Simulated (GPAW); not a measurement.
# Band structure of BaS

BaS in the cubic space group Fm3̄m; a = 6.388 Å. The plot shows bands computed with PBE in GPAW (a plane-wave cutoff of 450 eV). Dots are the computed points. Zero is the top of the valence band.

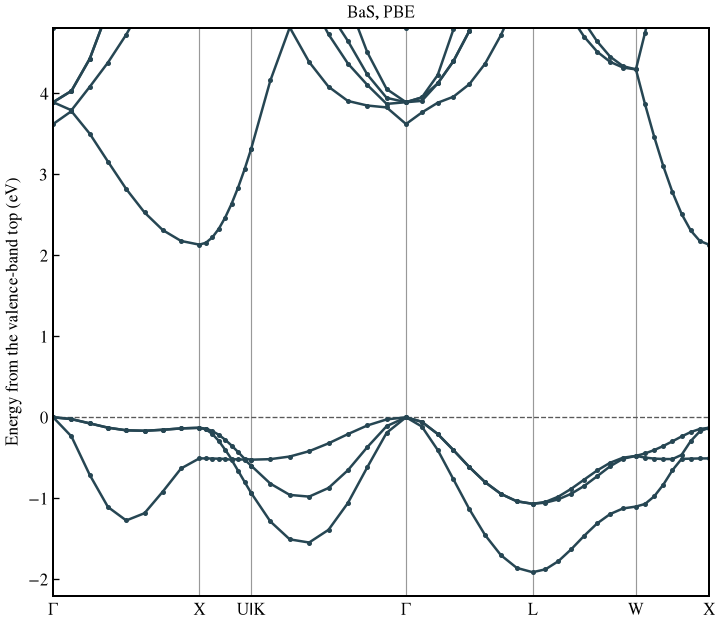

**Where on the path does the valence band peak?** At Γ.

**Where does the lowest empty state lie?** At X.

**Is the gap on this path direct, and how large is it?** Indirect, 2.13 eV; the smallest vertical gap is 2.26 eV.

Gaps from PBE tend to fall short of measured ones, often by a third or more. Spin–orbit coupling isn't included.

Measured cost of this study's runs, whether or not they are used above (GPAW, PBE, BaS, 2 atoms, cutoff 450 eV), all on 4 MPI ranks of Arm Neoverse V1, shared host:

| run | k-mesh | wall time |
| --- | --- | --- |
| SCF | 6×6×6 | 5.8 s |
| bands | – | 9.2 s |

Each time is that of one step. Some steps read the files of earlier runs, which need not all be listed here.
